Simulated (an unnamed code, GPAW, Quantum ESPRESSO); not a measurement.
# Monolayer H-TiS2: surface electronic structure, part 4 of 6

Aim: the bands that angle-resolved photoemission would see on monolayer H-TiS2, and the vacuum level.

unnamed code, Quantum ESPRESSO 7.5 and GPAW 26.7.0; DFT, PBEsol, plane-wave PAW, default files, scalar-relativistic (the session's first sound run).

So far, gap on the k-mesh (eV): step 3 (relaxing the atoms, PBEsol) 0.708; step 4 (bands by layer, PBEsol) 0.649; step 5 (the same cell in Quantum ESPRESSO) 0.650.

### Step 7. Projected DOS and spectra

Level of this step: DFT, PBEsol, plane waves, ultrasoft GBRV pseudopotentials, scalar-relativistic (Quantum ESPRESSO).

projwfc.x splits the states by atom and shell, which the spectra need, since each shell has its own cross section.

projwfc.in

```
&projwfc
  prefix = 'pes'
  outdir = './tmp'
  filpdos = 'pes'
  ngauss = 0
  degauss = 0.00882
  DeltaE = 0.05
  Emin = -31.92
  Emax = 10.08
/
```

On the command line:

```console
$ OMP_NUM_THREADS=1 mpirun -n 8 projwfc.x -in projwfc.in > projwfc.out
```

What it wrote:

```text
[banner, memory and clock lines left out]
Program PROJWFC v.7.5 starts

          URL

     ./tmp/pes.save/

     IMPORTANT: XC functional enforced from input :
     Exchange-correlation= PBESOL
                           (   1   4  10   8   0   0   0)
     Any further DFT definition will be discarded
     Please, verify this is what you really want

     Check: negative core charge=   -0.000001

     negative rho (up, down):  3.820E-03 0.000E+00

     Gaussian broadening (read from input): ngauss,degauss=   0    0.008820

     Calling projwave ....
     one sub-group per band group will be used

     linear algebra parallelized on   4 procs

  Problem Sizes
  natomwfc =           18
  nx       =            9
  nbnd     =           20
  nkstot   =           19
  npwx     =          673
  nkb      =           54

     Atomic states used for projection
     (read from pseudopotential files):

     state #   1: atom   1 (S  ), wfc  1 (l=0 m= 1)
     state #   2: atom   1 (S  ), wfc  2 (l=1 m= 1)
     state #   3: atom   1 (S  ), wfc  2 (l=1 m= 2)
     state #   4: atom   1 (S  ), wfc  2 (l=1 m= 3)
     state #   5: atom   2 (Ti ), wfc  1 (l=0 m= 1)
     state #   6: atom   2 (Ti ), wfc  2 (l=1 m= 1)
     state #   7: atom   2 (Ti ), wfc  2 (l=1 m= 2)
     state #   8: atom   2 (Ti ), wfc  2 (l=1 m= 3)
     state #   9: atom   2 (Ti ), wfc  3 (l=0 m= 1)
     state #  10: atom   2 (Ti ), wfc  4 (l=2 m= 1)
     state #  11: atom   2 (Ti ), wfc  4 (l=2 m= 2)
     state #  12: atom   2 (Ti ), wfc  4 (l=2 m= 3)
     state #  13: atom   2 (Ti ), wfc  4 (l=2 m= 4)
     state #  14: atom   2 (Ti ), wfc  4 (l=2 m= 5)
     state #  15: atom   3 (S  ), wfc  1 (l=0 m= 1)
     state #  16: atom   3 (S  ), wfc  2 (l=1 m= 1)
     state #  17: atom   3 (S  ), wfc  2 (l=1 m= 2)
     state #  18: atom   3 (S  ), wfc  2 (l=1 m= 3)

 k =   0.0000000000  0.0000000000  0.0000000000
==== e(   1) =   -58.71027 eV ====
     psi = 0.978*[#   5]+0.008*[#   2]+0.008*[#  16]+0.004*[#   9]+0.002*[#   1]
          +0.002*[#  15]
    |psi|^2 = 1.000
==== e(   2) =   -35.04105 eV ====
     psi = 0.499*[#   7]+0.499*[#   8]
    |psi|^2 = 0.999
==== e(   3) =   -35.04105 eV ====
     psi = 0.499*[#   7]+0.499*[#   8]
    |psi|^2 = 0.999
==== e(   4) =   -34.98319 eV ====
     psi = 0.987*[#   6]+0.004*[#   1]+0.004*[#  15]+0.002*[#   2]+0.002*[#  16]

    |psi|^2 = 0.999
==== e(   5) =   -15.15700 eV ====
     psi = 0.326*[#   9]+0.324*[#   1]+0.324*[#  15]+0.010*[#   5]+0.008*[#   2]
          +0.008*[#  16]
    |psi|^2 = 1.000
==== e(   6) =   -13.82749 eV ====
     psi = 0.492*[#   1]+0.492*[#  15]+0.009*[#   6]+0.001*[#   2]+0.001*[#  16]

    |psi|^2 = 0.996
==== e(   7) =    -6.35092 eV ====
     psi = 0.347*[#   2]+0.347*[#  16]+0.148*[#  10]+0.043*[#   9]+0.043*[#   1]
          +0.043*[#  15]+0.010*[#   5]
    |psi|^2 = 0.981
==== e(   8) =    -3.59223 eV ====
     psi = 0.241*[#  13]+0.241*[#  14]+0.124*[#   3]+0.124*[#   4]+0.124*[#  17]
          +0.124*[#  18]
    |psi|^2 = 0.978
==== e(   9) =    -3.59223 eV ====
     psi = 0.241*[#  13]+0.241*[#  14]+0.124*[#   3]+0.124*[#   4]+0.124*[#  17]
          +0.124*[#  18]
    |psi|^2 = 0.978
==== e(  10) =    -2.62758 eV ====
     psi = 0.494*[#   2]+0.494*[#  16]+0.004*[#   6]
    |psi|^2 = 0.994
==== e(  11) =    -2.57306 eV ====
     psi = 0.219*[#  11]+0.219*[#  12]+0.137*[#   3]+0.137*[#   4]+0.137*[#  17]
          +0.137*[#  18]
    |psi|^2 = 0.985
==== e(  12) =    -2.57306 eV ====
     psi = 0.219*[#  11]+0.219*[#  12]+0.137*[#   3]+0.137*[#   4]+0.137*[#  17]
          +0.137*[#  18]
    |psi|^2 = 0.985
==== e(  13) =    -0.46596 eV ====
     psi = 0.783*[#  10]+0.078*[#   2]+0.078*[#  16]+0.004*[#   1]+0.004*[#  15]
          +0.002*[#   9]+0.002*[#   5]
    |psi|^2 = 0.951
==== e(  14) =     0.97357 eV ====
     psi = 0.259*[#  11]+0.259*[#  12]+0.111*[#   3]+0.111*[#   4]+0.111*[#  17]
          +0.111*[#  18]
    |psi|^2 = 0.964
==== e(  15) =     0.97357 eV ====
     psi = 0.259*[#  11]+0.259*[#  12]+0.111*[#   3]+0.111*[#   4]+0.111*[#  17]
          +0.111*[#  18]
    |psi|^2 = 0.964
==== e(  16) =     1.23844 eV ====
     psi = 0.239*[#  13]+0.239*[#  14]+0.124*[#   3]+0.124*[#   4]+0.124*[#  17]
          +0.124*[#  18]
    |psi|^2 = 0.975
[...]
psi = 0.239*[#  13]+0.239*[#  14]+0.124*[#   3]+0.124*[#   4]+0.124*[#  17]
          +0.124*[#  18]
[...]
psi = 0.165*[#   9]+0.034*[#   1]+0.034*[#  15]+0.015*[#   2]+0.015*[#  16]
          +0.006*[#  10]
[...]
psi = 0.334*[#   9]+0.067*[#   1]+0.067*[#  15]+0.028*[#   2]+0.028*[#  16]

[...]
k =   0.0000000000  0.0962250449  0.0000000000
[...]
+0.002*[#  15]
[...]
psi = 0.498*[#   7]+0.498*[#   8]
[...]
psi = 0.498*[#   7]+0.498*[#   8]
[...]
+0.008*[#  16]
[...]
+0.002*[#   3]+0.002*[#   4]+0.002*[#  17]+0.002*[#  18]+0.001*[#   2]
          +0.001*[#  16]
[...]
+0.041*[#  15]+0.009*[#   5]+0.002*[#  13]+0.002*[#  14]
[...]
+0.127*[#  18]+0.018*[#   9]+0.007*[#   1]+0.007*[#  15]
[...]
+0.128*[#  18]
[...]
+0.084*[#   4]+0.084*[#  17]+0.084*[#  18]
[...]
+0.138*[#  18]
[...]
+0.069*[#  18]+0.047*[#  11]+0.047*[#  12]+0.004*[#   6]
[...]
+0.005*[#   1]+0.005*[#  15]+0.005*[#   3]+0.005*[#   4]+0.005*[#  17]
          +0.005*[#  18]+0.002*[#   5]+0.002*[#   9]
[...]
+0.092*[#  18]+0.005*[#   1]+0.005*[#  15]+0.005*[#   2]+0.005*[#  16]

[...]
+0.104*[#  18]+0.049*[#  10]+0.011*[#   2]+0.011*[#  16]+0.003*[#   1]
          +0.003*[#  15]+0.002*[#   9]
[...]
+0.007*[#  16]+0.002*[#   3]+0.002*[#   4]+0.002*[#  17]+0.002*[#  18]

[...]
+0.005*[#   3]+0.005*[#   4]+0.005*[#  17]+0.005*[#  18]+0.002*[#  10]

[...]
k =   0.0000000000  0.1924500897  0.0000000000
[...]
+0.001*[#   9]+0.001*[#   3]+0.001*[#   4]+0.001*[#  17]+0.001*[#  18]

[...]
psi = 0.498*[#   7]+0.498*[#   8]
[...]
+0.007*[#   5]+0.003*[#   3]+0.003*[#   4]+0.003*[#  17]+0.003*[#  18]
          +0.002*[#  13]+0.002*[#  14]+0.001*[#   7]+0.001*[#   8]
[...]
+0.004*[#   3]+0.004*[#   4]+0.004*[#  17]+0.004*[#  18]
[...]
psi = 0.011*[#  11]+0.011*[#  12]+0.002*[#   2]+0.002*[#  16]
[...]
k =   0.0000000000 -0.5773502691  0.0000000000
[...]
+0.013*[#  13]+0.013*[#  14]+0.005*[#   7]+0.005*[#   8]
[...]
psi = 0.465*[#   1]+0.465*[#  15]+0.034*[#  11]+0.034*[#  12]
[...]
+0.002*[#   3]+0.002*[#   4]+0.002*[#  17]+0.002*[#  18]
[...]
+0.002*[#   1]+0.002*[#  15]
[...]
k =   0.0833333333  0.1443375673  0.0000000000
[...]
psi = 0.497*[#   7]+0.497*[#   8]+0.002*[#   9]
[...]
psi = 0.498*[#   7]+0.498*[#   8]
[...]
+0.001*[#  13]+0.001*[#  14]+0.001*[#   7]+0.001*[#   8]
[...]
+0.004*[#   3]+0.004*[#   4]+0.004*[#  17]+0.004*[#  18]
[...]
+0.002*[#   2]+0.002*[#  16]
[...]
+0.007*[#  15]+0.002*[#   5]
[...]
k =   0.0833333333  0.2405626121  0.0000000000
[...]
psi = 0.498*[#   7]+0.498*[#   8]
[...]
psi = 0.001*[#  11]+0.001*[#  12]
[...]
k =   0.0833333333  0.3367876570  0.0000000000
[...]
psi = 0.006*[#   9]+0.003*[#  10]+0.003*[#  13]+0.003*[#  14]
[...]
psi = 0.002*[#  11]+0.002*[#  12]
[...]
psi = 0.006*[#  13]+0.006*[#  14]+0.003*[#  10]+0.002*[#   9]
[...]
k =   0.0833333333  0.4330127019  0.0000000000
[...]
psi = 0.002*[#  11]+0.002*[#  12]
[...]
k =   0.0833333333  0.5292377467  0.0000000000
[...]
psi = 0.464*[#   1]+0.464*[#  15]+0.033*[#  11]+0.033*[#  12]
[...]
k =   0.1666666667  0.2886751346  0.0000000000
[...]
psi = 0.008*[#   9]+0.004*[#  10]+0.002*[#  13]+0.002*[#  14]
[...]
psi = 0.002*[#  11]+0.002*[#  12]
[...]
psi = 0.006*[#   9]+0.003*[#  10]+0.002*[#  13]+0.002*[#  14]
[...]
k =   0.1666666667  0.3849001794  0.0000000000
[...]
psi = 0.003*[#  11]+0.003*[#  12]
[...]
k =   0.1666666667  0.4811252243  0.0000000000
[...]
+0.003*[#   1]+0.003*[#  15]
[...]
psi = 0.005*[#  11]+0.005*[#  12]
[...]
k =   0.1666666667  0.5773502691  0.0000000000
[...]
psi = 0.464*[#   1]+0.464*[#  15]+0.034*[#  11]+0.034*[#  12]
[...]
+0.003*[#  15]+0.003*[#   9]
[...]
+0.003*[#  15]+0.003*[#   5]
[...]
k =   0.2500000000  0.4330127019  0.0000000000
[...]
+0.002*[#   9]+0.001*[#   2]+0.001*[#  16]
[...]
+0.002*[#  15]+0.001*[#   9]
[...]
+0.002*[#   4]+0.002*[#  17]+0.002*[#  18]
[...]
+0.122*[#  12]+0.004*[#   1]+0.004*[#  15]+0.002*[#   6]
[...]
+0.003*[#   7]+0.003*[#   8]+0.001*[#   5]
[...]
+0.076*[#  12]+0.027*[#   2]+0.027*[#  16]+0.006*[#   6]
[...]
+0.019*[#  17]+0.019*[#  18]+0.008*[#   9]
[...]
+0.003*[#   1]+0.003*[#  15]
[...]
+0.003*[#   1]+0.003*[#  15]+0.003*[#   5]
[...]
+0.003*[#  13]+0.003*[#  14]+0.001*[#   2]+0.001*[#  16]
[...]
psi = 0.004*[#  11]+0.004*[#  12]
[...]
k =   0.2500000000  0.5292377467  0.0000000000
[...]
+0.017*[#  16]+0.013*[#   9]+0.005*[#   7]+0.005*[#   8]
[...]
psi = 0.464*[#   1]+0.464*[#  15]+0.035*[#  11]+0.035*[#  12]
[...]
+0.132*[#  12]+0.001*[#   1]+0.001*[#   6]+0.001*[#  15]
[...]
+0.018*[#   1]+0.018*[#  15]+0.003*[#   7]+0.003*[#   8]
[...]
+0.017*[#  14]+0.016*[#  10]+0.003*[#   7]+0.003*[#   8]+0.001*[#   5]

[...]
+0.034*[#  12]+0.009*[#   6]+0.008*[#   2]+0.008*[#  16]
[...]
+0.011*[#  15]+0.009*[#   3]+0.009*[#   4]+0.009*[#  17]+0.009*[#  18]

[...]
+0.019*[#  17]+0.019*[#  18]+0.005*[#   9]+0.003*[#   2]+0.003*[#  16]

[...]
+0.009*[#   4]+0.009*[#  17]+0.009*[#  18]+0.003*[#   2]+0.003*[#  16]

[...]
+0.004*[#  15]+0.003*[#   3]+0.003*[#   4]+0.003*[#  10]+0.003*[#  17]
          +0.003*[#  18]+0.003*[#   9]
[...]
+0.066*[#  18]+0.011*[#   2]+0.011*[#  16]+0.003*[#   1]+0.003*[#  15]

[...]
+0.021*[#  15]+0.010*[#   3]+0.010*[#   4]+0.010*[#  17]+0.010*[#  18]

[...]
+0.012*[#  17]+0.012*[#  18]+0.008*[#  10]+0.003*[#   2]+0.003*[#  16]
[...]
+0.010*[#  10]+0.003*[#   5]+0.002*[#  13]+0.002*[#  14]
[...]
psi = 0.004*[#  11]+0.004*[#  12]
[...]
k =   0.3333333333  0.5773502692  0.0000000000
[...]
+0.017*[#  16]+0.005*[#   7]+0.005*[#   8]
[...]
psi = 0.464*[#   1]+0.464*[#  15]+0.035*[#  11]+0.035*[#  12]
[...]
+0.146*[#  12]
[...]
+0.055*[#  10]+0.006*[#   5]
[...]
+0.026*[#  14]+0.006*[#   7]+0.006*[#   8]
[...]
+0.034*[#  15]+0.003*[#   7]+0.003*[#   8]
[...]
psi = 0.351*[#   2]+0.351*[#  16]+0.136*[#  11]+0.136*[#  12]+0.012*[#   1]
          +0.012*[#  15]
[...]
==== e(  13) =    -0.98056 eV ====
     psi = 0.434*[#  13]+0.434*[#  14]+0.019*[#   3]+0.019*[#   4]+0.019*[#  17]
          +0.019*[#  18]
    |psi|^2 = 0.943
==== e(  14) =    -0.03641 eV ====
     psi = 0.903*[#  10]+0.029*[#   9]+0.007*[#   3]+0.007*[#   4]+0.007*[#  17]
          +0.007*[#  18]
    |psi|^2 = 0.962
==== e(  15) =     1.26743 eV ====
     psi = 0.404*[#  13]+0.404*[#  14]+0.084*[#   2]+0.084*[#  16]+0.004*[#   1]
          +0.004*[#  15]
    |psi|^2 = 0.988
==== e(  16) =     1.53447 eV ====
     psi = 0.324*[#  11]+0.324*[#  12]+0.072*[#   3]+0.072*[#   4]+0.072*[#  17]
          +0.072*[#  18]
    |psi|^2 = 0.937
==== e(  17) =     2.21676 eV ====
     psi = 0.326*[#  11]+0.326*[#  12]+0.148*[#   2]+0.148*[#  16]+0.024*[#   1]
          +0.024*[#  15]
    |psi|^2 = 0.995
==== e(  18) =     4.69635 eV ====
     psi = 0.023*[#  13]+0.023*[#  14]+0.005*[#   3]+0.005*[#   4]+0.005*[#  17]
          +0.005*[#  18]
    |psi|^2 = 0.068
==== e(  19) =     5.96804 eV ====
     psi = 0.324*[#   9]+0.031*[#   3]+0.031*[#   4]+0.031*[#  17]+0.031*[#  18]
          +0.022*[#  10]+0.006*[#   5]
    |psi|^2 = 0.478
==== e(  20) =     7.89134 eV ====

    |psi|^2 = 0.000

Lowdin Charges:

     Atom #   1: total charge =   6.4568, s =  1.8692,
     Atom #   1: total charge =   6.4568, p =  4.5876, pz=  1.5854, px=  1.5011, py=  1.5011,
     Atom #   1: total charge =   6.4568, d =  0.0000, dz2=  0.0000, dxz=  0.0000, dyz=  0.0000, dx2-y2=  0.0000, dxy=  0.0000,
     Atom #   2: total charge =  10.8743, s =  2.5226,
     Atom #   2: total charge =  10.8743, p =  5.9940, pz=  1.9992, px=  1.9974, py=  1.9974,
     Atom #   2: total charge =  10.8743, d =  2.3577, dz2=  0.1943, dxz=  0.6898, dyz=  0.6898, dx2-y2=  0.3920, dxy=  0.3920,
     Atom #   3: total charge =   6.4568, s =  1.8692,
     Atom #   3: total charge =   6.4568, p =  4.5876, pz=  1.5854, px=  1.5011, py=  1.5011,
     Atom #   3: total charge =   6.4568, d =  0.0000, dz2=  0.0000, dxz=  0.0000, dyz=  0.0000, dx2-y2=  0.0000, dxy=  0.0000,
     Spilling Parameter:   0.0088
```

This step gave:

```yaml
gap_from_the_dos_mesh: 0.65 eV
share_of_occupied_states_in_no_projected_shell: 0.0128 of the occupied states in the window
```

The DOS has structure finer than the step of the table below, so its rows give means over 1 eV, whole bins alone (the curve runs from -14.6 to 5.95 eV). Peaks (eV: height): total -2.7: 5.28, -0.2: 4.70, 3.1: 8.37, 4.4: 4.55; S 3p -2.7: 3.94, -1.6: 3.18, -1.0: 2.76, -0.2: 3.88; S 3s -11.4: 3.35, -10.8: 3.2; Ti 3d 0.9: 3.03, 3.1: 6.05, 3.8: 2.00, 4.4: 2.75; Ti 4s -12.6: 0.217, -12.3: 0.212, -4.0: 0.232, -3.7: 0.233.

* holds the states left over by the projection beside any projected weight of its own. DOS against E, zero at the valence-band maximum; means over each step; values in states/eV/cell:

```
E (eV)   total     S 3p     S 3s    Ti 3d    Ti 4s   Ti 4p*
   -14       0        0        0        0        0        0
   -13   0.279  0.00708    0.189   7.8e-4   0.0822   6.0e-4
   -12    1.36   0.0489     1.11   0.0234    0.162   0.0120
   -11    2.35   0.0414     2.17    0.109   0.0144   0.0149
   -10  0.0121   2.6e-5   0.0112   8.4e-4        0   3.0e-5
    -9       0        0        0        0        0        0
    -8       0        0        0        0        0        0
    -7       0        0        0        0        0        0
    -6       0        0        0        0        0        0
    -5  0.0319   0.0239   4.1e-4  0.00217  0.00479   6.3e-4
    -4    1.89     1.39   0.0435    0.258    0.159   0.0418
    -3    3.05     2.30    0.143    0.452   0.0961   0.0618
    -2    2.50     1.85   0.0263    0.541   0.0289   0.0550
    -1    2.50     1.73  0.00555    0.696  0.00710   0.0609
     0    2.03     1.70   0.0217    0.286   2.1e-4   0.0218
     1    1.83    0.209  0.00974     1.45   0.0124    0.147
     2   0.433   0.0388  0.00184    0.373  0.00517   0.0146
     3    4.64     1.01   0.0349     3.43   0.0210    0.151
     4    2.82    0.951   0.0491     1.72   5.6e-5    0.102
     5   0.257   0.0862  0.00679    0.159   1.2e-5  0.00527
```

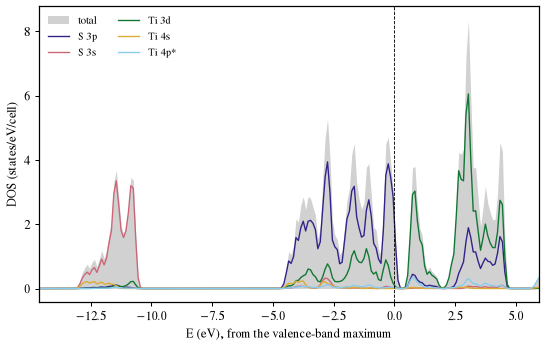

DOS against E.

Maxima picked by a test of local sharpness, so broad peaks and shoulders can be missing; peaks within 0.45 eV of a curve's cut are left out. Valence peaks, by row:

```
photon energy (eV)  binding energy (eV)  height (% of the maximum within 13 eV)  main shell  its share (%)
              21.2                3.471                                    57.3        S 3p          67.97
              21.2                2.771                                   77.03        S 3p          71.75
              21.2                1.671                                   92.22        S 3p          58.61
              21.2                1.121                                   88.96        S 3p          54.06
              21.2               0.2711                                     100        S 3p           71.2
                60                11.17                                    32.3        S 3s          85.93
                60                3.471                                   58.81        S 3p          55.38
                60                2.771                                   79.86        S 3p          57.87
                60                1.621                                   97.95       Ti 3d          54.24
                60                1.121                                   96.38       Ti 3d          57.91
                60               0.2711                                     100        S 3p          59.54
              1487                11.27                                     100        S 3s          98.05
              1487                2.771                                    63.7        S 3p          70.59
              1487                1.671                                   51.78        S 3p          84.93
              1487                1.071                                   46.68        S 3p          85.35
              1487               0.2211                                   66.31        S 3p          89.13
              5415                11.27                                     100        S 3s          98.66
              5415                3.721                                   16.41        S 3p          55.99
              5415                2.771                                    30.8        S 3p          46.01
              5415                1.671                                   16.99        S 3p          81.59
              5415                1.071                                   14.53        S 3p          86.42
              5415               0.2211                                   22.65        S 3p          82.23
              9252                11.27                                     100        S 3s          98.67
              9252                3.771                                   12.97        S 3p          41.83
              9252                2.771                                   25.28        S 3s          54.08
              9252                1.721                                   11.22        S 3p          74.89
              9252                1.071                                   9.226        S 3p          82.75
              9252               0.2711                                   15.15        S 3p          73.24
```

Spectra as before, but with a recipe of its own (widths, and in some runs the light), which changes peak heights and what is resolved: Gaussian 0.2 eV, Lorentzian 0.05 eV plus 0.08 times the binding energy, unpolarised light, analyser at 54.7°, emission 75° from the normal, Fermi edge at 77 K; some photon energies differ too.

(Continued in part 5 of 6.)

[Logs are printed without paths, hosts, clocks, repeated set-up lines and the standing remarks that a program may print on its own settings, such as how far it seeks lower states.]

[Hosts, paths, dates, database ids (printed as entryN), source tags and the programs' standing remarks are cut or masked in the printed files.]

[Maps of the electrostatic potential energy from the unnamed code leave out the sawtooth potential of an applied field or a dipole correction, so their vacuum need not be flat; work functions include it.]
